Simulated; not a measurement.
# Band structure of PbS

Galena (PbS) (space group Fm3̄m, No. 225), with a = 5.931 Å. These bands were computed with PBE (a plane-wave cutoff of 850 eV and 10 × 10 × 10 k-points). Dots are the computed points. Zero is the top of the valence band.

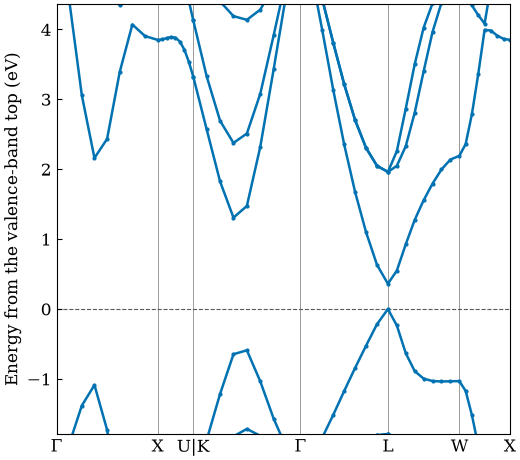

## Questions

1. Where on the path is the highest filled state?
2. Where does the lowest empty state lie?
3. Is the gap on this path direct, and how large is it?

## Answers

1. At L.
2. At L.
3. Direct, 0.36 eV.

No spin–orbit coupling is included, which for Pb changes the bands noticeably.

Run times and hardware (PBE, PbS, 2 atoms, k-mesh 10×10×10, cutoff 850 eV), all on 4 threads of Arm Neoverse V2, shared host:

| run | dense mesh | wall time |
| --- | --- | --- |
| SCF | – | 2 s |
| SCF, dense-mesh levels and bands, from a saved state | 16×16×16 | 4.8 s |
